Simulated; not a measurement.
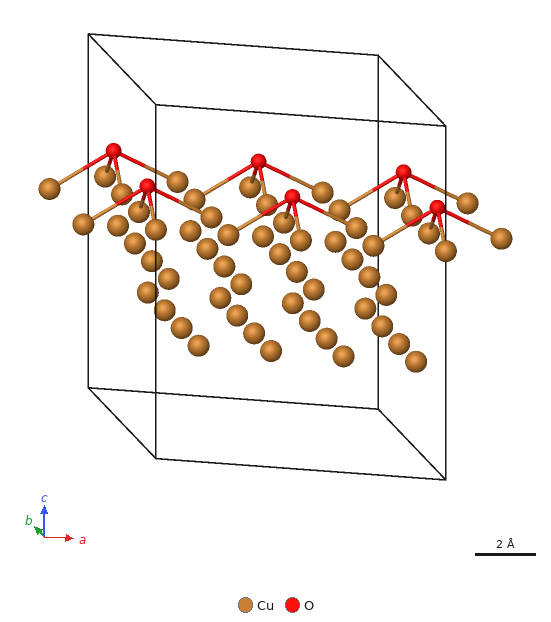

Figure 1. The starting structure (ball-and-stick view of the 2 × 2 repeat of the cell, with the vacuum cut short, seen slightly off an axis). An atom can appear more than once, as a periodic image.

**Run report: Cu12O, geometry relaxation (part 1 of 2)**

System: Cu12O (slab, 13 atoms in the cell).
Method: DFT PBE, scalar-relativistic, plane waves, PAW, PAW set soft_1, no spin polarisation.

The structure derives from an entry of the Crystallography Open Database. The input holds or restrains some coordinates. Forces given for the steps count only the free coordinates.

Output
```
Engine: dft, x86_64-unknown-linux-gnu
Pseudopotentials: kind: paw
Pseudopotential: Cu, paw, valence charge 19, recommended cutoff 420 eV (normal), [file]
Pseudopotential: O, paw, valence charge 6, recommended cutoff 420 eV (normal), [file]
Functional definition: PBE
  parameter kappa = 0.804
  parameter beta = 0.06672455060314922
  exchange = pbe_x(kappa = kappa, mu = beta*pi^2/3)
  correlation = pbe_c(beta = beta)
Crystal: 13 atoms, lattice volume = 447.538 Å³
Basis set: ecut = 420 eV, 8735 PW (Γ), exchange–correlation on 72×72×270 points (8 copies of the dense FFT grid, shifted against one another)
Bands: 141, of which v1, the nominal top of the filled ones, is band 117 counted from 1 (116 counted from 0)
Symmetry: 2 space group operations
Space group: Cm (ITA 8), of the structure as read, at distance tolerance 7.6e-5 Å
k-points: 13 of 36 (time reversal used)
Non-local potential: Cu, projectors of the file, l = 0: 3, l = 1: 2, l = 2: 3, l = 3: 1
Non-local potential: O, projectors of the file, l = 0: 2, l = 1: 2, l = 2: 1
PAW form: soft (Blöchl's): semilocal exchange-correlation on the pseudo side does not see the compensation charge
PAW one-centre angular grid: Cu, 590 points (default); XC on 64 Gauss nodes
PAW one-centre angular grid: O, 110 points (default); XC on 64 Gauss nodes
Initial density: superposition of atomic densities (neutral atoms: chi_scale 0, normalization atom)
Initial wavefunctions: pseudopotential atomic-orbital guess
Functional: x = pbe(κ = 0.804, μ = 0.2195149727645171), c = pbe(β = 0.06672455060314922)
SCF iter   1: F=—  HF=-80077.140490 eV  |F-HF|=—  |Δ(HF+E_count)|=         —  Δρ=1.57e-1  dr2=7.46e1  ethr=3.10e-3  p=0.000 e·Å  D=3.27e-5 V/Å  ΔV_dip=-0.00 eV  dr2_dipole=8.20e-1  V_vac-E_F(+/−)=4.42/4.42 eV  ⟨swp⟩=7.3  Hψ=7656  notcnv=0  defer=102
efield: sawtooth ramp at fractional position 0.8196 (placed from the atoms, in the widest stretch of the axis that holds none; the zero of the levels goes with the place), width 0.0400; the density the first Hamiltonian is built on has a dipole p = 0.000 e·Å; the dipole correction subtracts the counter field D = 3.27e-5 V/Å, which shifts the + side's vacuum level by -0.00 eV against the − side's; the planar-averaged density in the ramp window peaks in size at 5.6e-5 e/Å³
preconditioner: auto → LDOS  [metal: Δε(μ)=0.056 eV  Ē_g=7.717 eV  σ=0.100 eV  W_gap=0.30  n_scr=98 (ndim 8)  ℏωp=20.6 eV  f_vac=0.616  D(μ)=5.81/eV (n_scr^D=26)  β→1.0]
SCF iter   2: F=—  HF=-80123.120968 eV  |F-HF|=—  |Δ(HF+E_count)|=    4.60e1  Δρ=2.70e-1  dr2=1.76e2  ethr=3.10e-3  p=-0.114 e·Å  D=-4.60e-2 V/Å  ΔV_dip=0.90 eV  dr2_dipole=3.02e-1  V_vac-E_F(+/−)=4.61/3.71 eV  ⟨swp⟩=4.0  Hψ=5595  notcnv=0  defer=218  recentre
SCF iter   3: F=—  HF=-80066.636389 eV  |F-HF|=—  |Δ(HF+E_count)|=    5.65e1  Δρ=6.60e-2  dr2=1.72e1  ethr=3.10e-3  p=-0.054 e·Å  D=-2.20e-2 V/Å  ΔV_dip=0.43 eV  dr2_dipole=7.41e-1  V_vac-E_F(+/−)=5.06/4.63 eV  ⟨swp⟩=4.0  Hψ=4787  notcnv=0  defer=216
SCF iter   4: F=—  HF=-80064.554675 eV  |F-HF|=—  |Δ(HF+E_count)|=    2.08e0  Δρ=2.66e-2  dr2=2.09e0  ethr=3.10e-3  p=-0.103 e·Å  D=-4.15e-2 V/Å  ΔV_dip=0.81 eV  dr2_dipole=2.21e-2  V_vac-E_F(+/−)=5.43/4.61 eV  ⟨swp⟩=2.1  Hψ=3039  notcnv=0  defer=216
SCF iter   5: F=—  HF=-80064.298021 eV  |F-HF|=—  |Δ(HF+E_count)|=   2.57e-1  Δρ=5.50e-3  dr2=1.46e-1  ethr=8.91e-4  p=-0.115 e·Å  D=-4.63e-2 V/Å  ΔV_dip=0.91 eV  dr2_dipole=1.08e-3  V_vac-E_F(+/−)=5.67/4.76 eV  ⟨swp⟩=2.0  Hψ=3040  notcnv=0  defer=216
SCF iter   6: F=—  HF=-80064.312071 eV  |F-HF|=—  |Δ(HF+E_count)|=   1.41e-2  Δρ=4.59e-3  dr2=7.86e-2  ethr=6.24e-5  p=-0.118 e·Å  D=-4.77e-2 V/Å  ΔV_dip=0.94 eV  dr2_dipole=4.91e-3  V_vac-E_F(+/−)=5.72/4.79 eV  ⟨swp⟩=2.0  Hψ=2610  notcnv=0  defer=216
SCF iter   7: F=—  HF=-80064.308249 eV  |F-HF|=—  |Δ(HF+E_count)|=   3.82e-3  Δρ=1.91e-3  dr2=1.81e-2  ethr=3.36e-5  p=-0.122 e·Å  D=-4.95e-2 V/Å  ΔV_dip=0.97 eV  dr2_dipole=2.30e-3  V_vac-E_F(+/−)=5.77/4.80 eV  ⟨swp⟩=2.0  Hψ=2403  notcnv=0  defer=216
SCF iter   8: F=—  HF=-80064.307331 eV  |F-HF|=—  |Δ(HF+E_count)|=   9.18e-4  Δρ=7.85e-4  dr2=4.87e-3  ethr=7.73e-6  p=-0.121 e·Å  D=-4.89e-2 V/Å  ΔV_dip=0.96 eV  dr2_dipole=8.76e-4  V_vac-E_F(+/−)=5.77/4.81 eV  ⟨swp⟩=2.0  Hψ=2409  notcnv=0  defer=216
SCF iter   9: F=—  HF=-80064.307926 eV  |F-HF|=—  |Δ(HF+E_count)|=   5.95e-4  Δρ=3.88e-4  dr2=4.75e-4  ethr=2.08e-6  p=-0.121 e·Å  D=-4.89e-2 V/Å  ΔV_dip=0.96 eV  dr2_dipole=1.34e-7  V_vac-E_F(+/−)=5.77/4.81 eV  ⟨swp⟩=2.2  Hψ=2405  notcnv=0  defer=216
SCF iter  10: F=—  HF=-80064.307988 eV  |F-HF|=—  |Δ(HF+E_count)|=   6.16e-5  Δρ=2.01e-4  dr2=2.03e-4  ethr=2.03e-7  p=-0.121 e·Å  D=-4.88e-2 V/Å  ΔV_dip=0.96 eV  dr2_dipole=9.21e-9  V_vac-E_F(+/−)=5.77/4.81 eV  ⟨swp⟩=2.1  Hψ=2574  notcnv=0  defer=216
SCF iter  11: F=—  HF=-80064.308055 eV  |F-HF|=—  |Δ(HF+E_count)|=   6.67e-5  Δρ=1.01e-4  dr2=5.78e-5  ethr=8.67e-8  p=-0.121 e·Å  D=-4.89e-2 V/Å  ΔV_dip=0.96 eV  dr2_dipole=3.07e-6  V_vac-E_F(+/−)=5.77/4.81 eV  ⟨swp⟩=2.0  Hψ=2461  notcnv=0  defer=216
SCF iter  12: F=—  HF=-80064.308067 eV  |F-HF|=—  |Δ(HF+E_count)|=   1.24e-5  Δρ=5.83e-5  dr2=1.88e-5  ethr=2.47e-8  p=-0.121 e·Å  D=-4.90e-2 V/Å  ΔV_dip=0.96 eV  dr2_dipole=6.11e-7  V_vac-E_F(+/−)=5.77/4.81 eV  ⟨swp⟩=1.8  Hψ=1668  notcnv=0  defer=216
SCF iter  13: F=-80064.308085 eV  HF=-80064.308081 eV  |F-HF|=3.96e-6  |Δ(HF+E_count)|=   1.39e-5  Δρ=2.18e-5  dr2=1.65e-6  ethr=6.68e-9  p=-0.121 e·Å  D=-4.90e-2 V/Å  ΔV_dip=0.96 eV  dr2_dipole=9.38e-8  V_vac-E_F(+/−)=5.77/4.81 eV  ⟨swp⟩=16.5  Hψ=9220  notcnv=0
WARN: efield: at this solve's end the planar-averaged density reaches 5.47e-5 e/Å³ inside the ramp window [0.7687, 0.9106] (bound 1e-5 e/Å³), and -5.35e-5 e/Å³ on another of its planes; by the running means of the window's planes the mean density over a ramp is at most 1.07e-5 e/Å³, which is held to the bound (the quickstart, § The vacuum guard, A window that rings); the window's nearer edge stands 5.75 Å from this solve's nearest atom along the axis. Its work functions, free energy, forces, stress, dipole, levels and responses can be off, and this figure does not tell by how much. A short vacuum, a low `basis.ecutwfc` or `basis.ecutrho_ratio` and negative occupations (`scf.occupations.method`) can put density there. See the manual's quickstart, § The vacuum guard
SCF 1 converged in 13 iterations: F = -80064.308085 eV  dr2 = 1.65e-6
  greatest PAW one-centre occupation: 1.000 electrons in one spin orbital (limit 2), on the Cu atom at site 10 (counted from 0), in its partial waves of l = 0
relax step   1: F+E_penalty+E_count = -80064.30808482 eV  Δ(F+E_penalty+E_count) = +0.000e0 eV  max|allowed force component| = 1.493e0 eV/Å  Δτ_max = 0.0000 Å  (13 SCF iters, dr2 threshold 1.56e-5 eV, accepted)
Initial density: handed on by an earlier stage of this run
Initial wavefunctions: those handed on with the density
iter 1 solved again at ethr=3.33e-6 eV; its pass at ethr=3.10e-3 eV (dr2=7.79e-3 eV) is discarded
SCF iter   1: F=—  HF=-80064.344504 eV  |F-HF|=—  |Δ(HF+E_count)|=         —  Δρ=1.51e-3  dr2=7.96e-3  ethr=3.33e-6  p=-0.121 e·Å  D=-4.90e-2 V/Å  ΔV_dip=0.96 eV  dr2_dipole=1.49e-3  V_vac-E_F(+/−)=5.78/4.82 eV  ⟨swp⟩=2.0  Hψ=5301  notcnv=0  defer=197
efield: sawtooth ramp at fractional position 0.8196 (handed on by an earlier solve), width 0.0400; the density the first Hamiltonian is built on has a dipole p = -0.121 e·Å; the dipole correction subtracts the counter field D = -4.90e-2 V/Å, which shifts the + side's vacuum level by +0.96 eV against the − side's; the planar-averaged density in the ramp window peaks in size at 5.5e-5 e/Å³
preconditioner: auto → LDOS  [metal: Δε(μ)=0.032 eV  Ē_g=8.531 eV  σ=0.100 eV  W_gap=0.17  n_scr=98 (ndim 8)  ℏωp=20.6 eV  f_vac=0.619  D(μ)=7.17/eV (n_scr^D=40)  β→1.0]
SCF iter   2: F=—  HF=-80064.342928 eV  |F-HF|=—  |Δ(HF+E_count)|=   1.58e-3  Δρ=6.06e-4  dr2=1.19e-3  ethr=3.33e-6  p=-0.135 e·Å  D=-5.45e-2 V/Å  ΔV_dip=1.07 eV  dr2_dipole=2.57e-6  V_vac-E_F(+/−)=5.88/4.81 eV  ⟨swp⟩=2.9  Hψ=2674  notcnv=0  defer=197
SCF iter   3: F=—  HF=-80064.343043 eV  |F-HF|=—  |Δ(HF+E_count)|=   1.15e-4  Δρ=5.14e-4  dr2=9.02e-4  ethr=5.10e-7  p=-0.130 e·Å  D=-5.26e-2 V/Å  ΔV_dip=1.03 eV  dr2_dipole=8.21e-5  V_vac-E_F(+/−)=5.84/4.81 eV  ⟨swp⟩=2.8  Hψ=3166  notcnv=0  defer=197
SCF iter   4: F=—  HF=-80064.342924 eV  |F-HF|=—  |Δ(HF+E_count)|=   1.19e-4  Δρ=1.53e-4  dr2=1.57e-4  ethr=3.85e-7  p=-0.131 e·Å  D=-5.29e-2 V/Å  ΔV_dip=1.04 eV  dr2_dipole=3.51e-5  V_vac-E_F(+/−)=5.85/4.81 eV  ⟨swp⟩=2.0  Hψ=3006  notcnv=0  defer=197
SCF iter   5: F=-80064.342930 eV  HF=-80064.342926 eV  |F-HF|=3.42e-6  |Δ(HF+E_count)|=   2.06e-6  Δρ=6.16e-5  dr2=1.49e-5  ethr=4.27e-8  p=-0.131 e·Å  D=-5.31e-2 V/Å  ΔV_dip=1.04 eV  dr2_dipole=1.87e-6  V_vac-E_F(+/−)=5.85/4.81 eV  ⟨swp⟩=11.2  Hψ=9141  notcnv=0
WARN: efield: at this solve's end the planar-averaged density reaches 5.46e-5 e/Å³ inside the ramp window [0.7687, 0.9106] (bound 1e-5 e/Å³), and -5.35e-5 e/Å³ on another of its planes; by the running means of the window's planes the mean density over a ramp is at most 1.07e-5 e/Å³, which is held to the bound (the quickstart, § The vacuum guard, A window that rings); the window's nearer edge stands 5.73 Å from this solve's nearest atom along the axis. Its work functions, free energy, forces, stress, dipole, levels and responses can be off, and this figure does not tell by how much. A short vacuum, a low `basis.ecutwfc` or `basis.ecutrho_ratio` and negative occupations (`scf.occupations.method`) can put density there. See the manual's quickstart, § The vacuum guard
SCF 2 converged in 5 iterations: F = -80064.342930 eV  dr2 = 1.49e-5
relax step   2: F+E_penalty+E_count = -80064.34292962 eV  Δ(F+E_penalty+E_count) = -3.484e-2 eV  max|allowed force component| = 9.526e-1 eV/Å  Δτ_max = 0.0286 Å  (5 SCF iters, dr2 threshold 1.00e-4 eV, accepted)
SCF iter   1: F=—  HF=-80064.374190 eV  |F-HF|=—  |Δ(HF+E_count)|=         —  Δρ=2.75e-3  dr2=2.59e-2  ethr=1.14e-4  p=-0.131 e·Å  D=-5.31e-2 V/Å  ΔV_dip=1.04 eV  dr2_dipole=4.81e-3  V_vac-E_F(+/−)=5.86/4.82 eV  ⟨swp⟩=2.4  Hψ=3245  notcnv=0  defer=206
efield: sawtooth ramp at fractional position 0.8196 (handed on by an earlier solve), width 0.0400; the density the first Hamiltonian is built on has a dipole p = -0.131 e·Å; the dipole correction subtracts the counter field D = -5.31e-2 V/Å, which shifts the + side's vacuum level by +1.04 eV against the − side's; the planar-averaged density in the ramp window peaks in size at 5.5e-5 e/Å³
preconditioner: auto → LDOS  [metal: Δε(μ)=0.017 eV  Ē_g=8.515 eV  σ=0.100 eV  W_gap=0.10  n_scr=98 (ndim 8)  ℏωp=20.6 eV  f_vac=0.618  D(μ)=7.58/eV (n_scr^D=52)  β→1.0]
SCF iter   2: F=—  HF=-80064.368847 eV  |F-HF|=—  |Δ(HF+E_count)|=   5.34e-3  Δρ=1.13e-3  dr2=4.32e-3  ethr=1.10e-5  p=-0.156 e·Å  D=-6.30e-2 V/Å  ΔV_dip=1.24 eV  dr2_dipole=2.19e-5  V_vac-E_F(+/−)=6.04/4.81 eV  ⟨swp⟩=2.6  Hψ=3229  notcnv=0  defer=206
SCF iter   3: F=—  HF=-80064.369017 eV  |F-HF|=—  |Δ(HF+E_count)|=   1.71e-4  Δρ=9.62e-4  dr2=3.16e-3  ethr=1.85e-6  p=-0.148 e·Å  D=-5.98e-2 V/Å  ΔV_dip=1.17 eV  dr2_dipole=3.02e-4  V_vac-E_F(+/−)=5.98/4.81 eV  ⟨swp⟩=2.6  Hψ=3229  notcnv=0  defer=206
SCF iter   4: F=—  HF=-80064.368590 eV  |F-HF|=—  |Δ(HF+E_count)|=   4.28e-4  Δρ=3.08e-4  dr2=5.96e-4  ethr=1.35e-6  p=-0.149 e·Å  D=-6.04e-2 V/Å  ΔV_dip=1.18 eV  dr2_dipole=1.31e-4  V_vac-E_F(+/−)=5.99/4.81 eV  ⟨swp⟩=2.0  Hψ=3014  notcnv=0  defer=206
SCF iter   5: F=—  HF=-80064.368582 eV  |F-HF|=—  |Δ(HF+E_count)|=   8.05e-6  Δρ=1.35e-4  dr2=6.91e-5  ethr=2.55e-7  p=-0.150 e·Å  D=-6.07e-2 V/Å  ΔV_dip=1.19 eV  dr2_dipole=7.13e-6  V_vac-E_F(+/−)=6.00/4.81 eV  ⟨swp⟩=2.0  Hψ=2495  notcnv=0  defer=206
SCF iter   6: F=-80064.368600 eV  HF=-80064.368598 eV  |F-HF|=2.02e-6  |Δ(HF+E_count)|=   1.68e-5  Δρ=5.79e-5  dr2=1.66e-5  ethr=2.42e-8  p=-0.151 e·Å  D=-6.09e-2 V/Å  ΔV_dip=1.19 eV  dr2_dipole=2.78e-6  V_vac-E_F(+/−)=6.00/4.81 eV  ⟨swp⟩=13.8  Hψ=8989  notcnv=0
WARN: efield: at this solve's end the planar-averaged density reaches 5.49e-5 e/Å³ inside the ramp window [0.7687, 0.9106] (bound 1e-5 e/Å³), and -5.37e-5 e/Å³ on another of its planes; by the running means of the window's planes the mean density over a ramp is at most 1.08e-5 e/Å³, which is held to the bound (the quickstart, § The vacuum guard, A window that rings); the window's nearer edge stands 5.67 Å from this solve's nearest atom along the axis. Its work functions, free energy, forces, stress, dipole, levels and responses can be off, and this figure does not tell by how much. A short vacuum, a low `basis.ecutwfc` or `basis.ecutrho_ratio` and negative occupations (`scf.occupations.method`) can put density there. See the manual's quickstart, § The vacuum guard
SCF 3 converged in 6 iterations: F = -80064.368600 eV  dr2 = 1.66e-5
relax step   3: F+E_penalty+E_count = -80064.36860049 eV  Δ(F+E_penalty+E_count) = -2.567e-2 eV  max|allowed force component| = 5.261e-2 eV/Å  Δτ_max = 0.0524 Å  (6 SCF iters, dr2 threshold 5.67e-5 eV, accepted)
SCF iter   1: F=—  HF=-80064.368735 eV  |F-HF|=—  |Δ(HF+E_count)|=         —  Δρ=2.01e-4  dr2=1.60e-4  ethr=4.27e-7  p=-0.151 e·Å  D=-6.09e-2 V/Å  ΔV_dip=1.19 eV  dr2_dipole=3.14e-5  V_vac-E_F(+/−)=6.00/4.81 eV  ⟨swp⟩=2.1  Hψ=3128  notcnv=0
efield: sawtooth ramp at fractional position 0.8196 (handed on by an earlier solve), width 0.0400; the density the first Hamiltonian is built on has a dipole p = -0.151 e·Å; the dipole correction subtracts the counter field D = -6.09e-2 V/Å, which shifts the + side's vacuum level by +1.19 eV against the − side's; the planar-averaged density in the ramp window peaks in size at 5.5e-5 e/Å³
preconditioner: auto → LDOS  [metal: Δε(μ)=0.029 eV  Ē_g=8.527 eV  σ=0.100 eV  W_gap=0.16  n_scr=98 (ndim 8)  ℏωp=20.6 eV  f_vac=0.618  D(μ)=7.63/eV (n_scr^D=52)  β→1.0]
SCF iter   2: F=—  HF=-80064.368721 eV  |F-HF|=—  |Δ(HF+E_count)|=   1.41e-5  Δρ=1.34e-4  dr2=4.78e-5  ethr=6.83e-8  p=-0.152 e·Å  D=-6.15e-2 V/Å  ΔV_dip=1.21 eV  dr2_dipole=2.15e-9  V_vac-E_F(+/−)=6.02/4.81 eV  ⟨swp⟩=2.5  Hψ=3092  notcnv=0
SCF iter   3: F=—  HF=-80064.368705 eV  |F-HF|=—  |Δ(HF+E_count)|=   1.55e-5  Δρ=1.57e-4  dr2=6.75e-5  ethr=2.04e-8  p=-0.152 e·Å  D=-6.13e-2 V/Å  ΔV_dip=1.20 eV  dr2_dipole=2.43e-6  V_vac-E_F(+/−)=6.01/4.81 eV  ⟨swp⟩=2.5  Hψ=3133  notcnv=0
SCF iter   4: F=—  HF=-80064.368696 eV  |F-HF|=—  |Δ(HF+E_count)|=   9.80e-6  Δρ=3.40e-5  dr2=5.46e-6  ethr=2.04e-8  p=-0.152 e·Å  D=-6.13e-2 V/Å  ΔV_dip=1.20 eV  dr2_dipole=8.84e-7  V_vac-E_F(+/−)=6.01/4.81 eV  ⟨swp⟩=2.1  Hψ=3084  notcnv=0
SCF iter   5: F=—  HF=-80064.368697 eV  |F-HF|=—  |Δ(HF+E_count)|=   1.11e-6  Δρ=2.40e-5  dr2=1.63e-6  ethr=2.33e-9  p=-0.152 e·Å  D=-6.14e-2 V/Å  ΔV_dip=1.20 eV  dr2_dipole=5.41e-8  V_vac-E_F(+/−)=6.01/4.81 eV  ⟨swp⟩=3.5  Hψ=3610  notcnv=0
SCF iter   6: F=—  HF=-80064.368698 eV  |F-HF|=—  |Δ(HF+E_count)|=   8.69e-7  Δρ=5.58e-6  dr2=1.17e-7  ethr=6.98e-10  p=-0.152 e·Å  D=-6.14e-2 V/Å  ΔV_dip=1.20 eV  dr2_dipole=4.15e-9  V_vac-E_F(+/−)=6.01/4.81 eV  ⟨swp⟩=2.0  Hψ=2556  notcnv=0
iter 7 did not close the SCF: its close was put off until two iterations running show no level that it waits for move by more than its bar (scf_convergence_deferred on its scf_iter line)
SCF iter   7: F=-80064.368698 eV  HF=-80064.368698 eV  |F-HF|=1.18e-7  |Δ(HF+E_count)|=   2.30e-7  Δρ=2.17e-6  dr2=2.17e-8  ethr=4.27e-11  p=-0.152 e·Å  D=-6.14e-2 V/Å  ΔV_dip=1.20 eV  dr2_dipole=2.34e-9  V_vac-E_F(+/−)=6.01/4.81 eV  ⟨swp⟩=10.0  Hψ=7440  notcnv=0
iter 8 did not close the SCF: its close was put off until two iterations running show no level that it waits for move by more than its bar (scf_convergence_deferred on its scf_iter line)
SCF iter   8: F=-80064.368698 eV  HF=-80064.368698 eV  |F-HF|=3.82e-8  |Δ(HF+E_count)|=   9.72e-8  Δρ=1.01e-6  dr2=4.81e-9  ethr=9.26e-12  p=-0.152 e·Å  D=-6.14e-2 V/Å  ΔV_dip=1.20 eV  dr2_dipole=2.42e-11  V_vac-E_F(+/−)=6.01/4.81 eV  ⟨swp⟩=5.6  Hψ=6278  notcnv=0
SCF iter   9: F=-80064.368698 eV  HF=-80064.368698 eV  |F-HF|=1.69e-8  |Δ(HF+E_count)|=   2.48e-8  Δρ=3.63e-7  dr2=7.85e-10  ethr=2.06e-12  p=-0.152 e·Å  D=-6.14e-2 V/Å  ΔV_dip=1.20 eV  dr2_dipole=7.64e-12  V_vac-E_F(+/−)=6.01/4.81 eV  ⟨swp⟩=3.8  Hψ=5859  notcnv=0
WARN: efield: at this solve's end the planar-averaged density reaches 5.49e-5 e/Å³ inside the ramp window [0.7687, 0.9106] (bound 1e-5 e/Å³), and -5.38e-5 e/Å³ on another of its planes; by the running means of the window's planes the mean density over a ramp is at most 1.08e-5 e/Å³, which is held to the bound (the quickstart, § The vacuum guard, A window that rings); the window's nearer edge stands 5.67 Å from this solve's nearest atom along the axis. Its work functions, free energy, forces, stress, dipole, levels and responses can be off, and this figure does not tell by how much. A short vacuum, a low `basis.ecutwfc` or `basis.ecutrho_ratio` and negative occupations (`scf.occupations.method`) can put density there. See the manual's quickstart, § The vacuum guard
SCF 4 converged in 9 iterations: F = -80064.368698 eV  dr2 = 7.85e-10
relax step   4: F+E_penalty+E_count = -80064.36869791 eV  Δ(F+E_penalty+E_count) = -9.742e-5 eV  max|allowed force component| = 1.525e-3 eV/Å  Δτ_max = 0.0033 Å  (9 SCF iters, accepted)
```

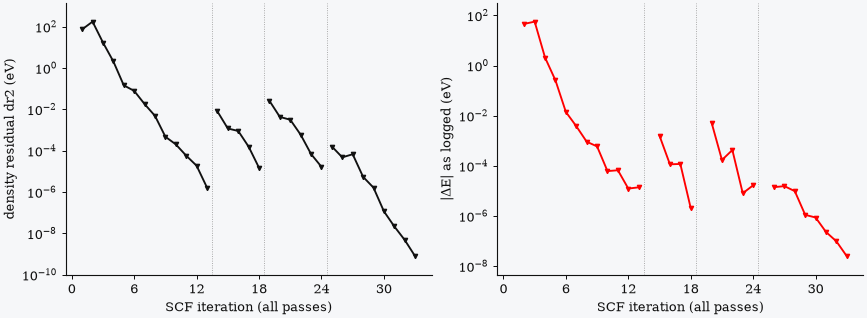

Figure 2. Convergence of the self-consistent field: density residual dr2 and size of the energy change against the SCF iteration. The dotted lines part the SCF passes of the relaxation: geometry steps, rejected trials and re-solves on a re-selected basis. The passes take 13, 5, 6 and 9 iterations.

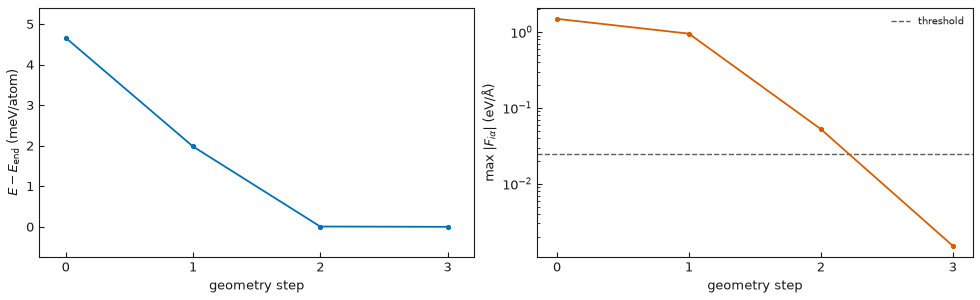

Figure 3. Progress of the restrained relaxation, step by step (the first geometry is step 0 here and step 1 in the log).

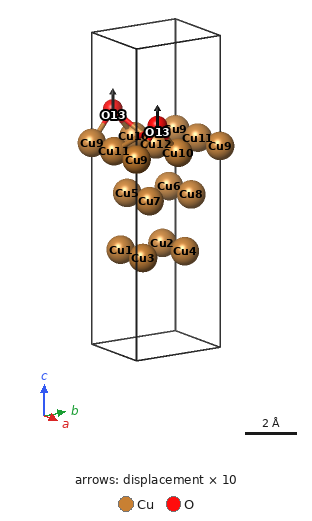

Figure 4. The starting structure with the displacements as black arrows, magnified 10 times (ball-and-stick view of the cell of the calculation, with the vacuum cut short, seen slightly off an axis). After 3 geometry steps the energy has fallen by 4.7 meV per atom. Largest force component: 1.5 eV/Å at the start, 0.0015 eV/Å at the end. The largest move is that of O13, 0.084 Å. Cu stays in place. The cell doesn't change. Among the contacts that change: Cu10–O13 1.762 → 1.820 Å, Cu11–O13 2.529 → 2.570 Å. Among the angles that change: Cu9–O13–Cu10 93.5° → 89.6°, Cu11–O13–Cu12 123.0° → 119.7°. (Atoms are counted from 1 in the order of the input.)

The PBE relaxation behind this (13 atoms in its input) needed 46 s of wall time on 4 threads of Intel Xeon 6975P-C (Granite Rapids), with a peak memory of 1.8 GiB. Launch command: `dft run input.yaml --threads 4 --pin off --max-ram 12288MiB --backend cpu --events-out ev --progress --plain --runs-dir out`. The host was shared, and the program was a development build.
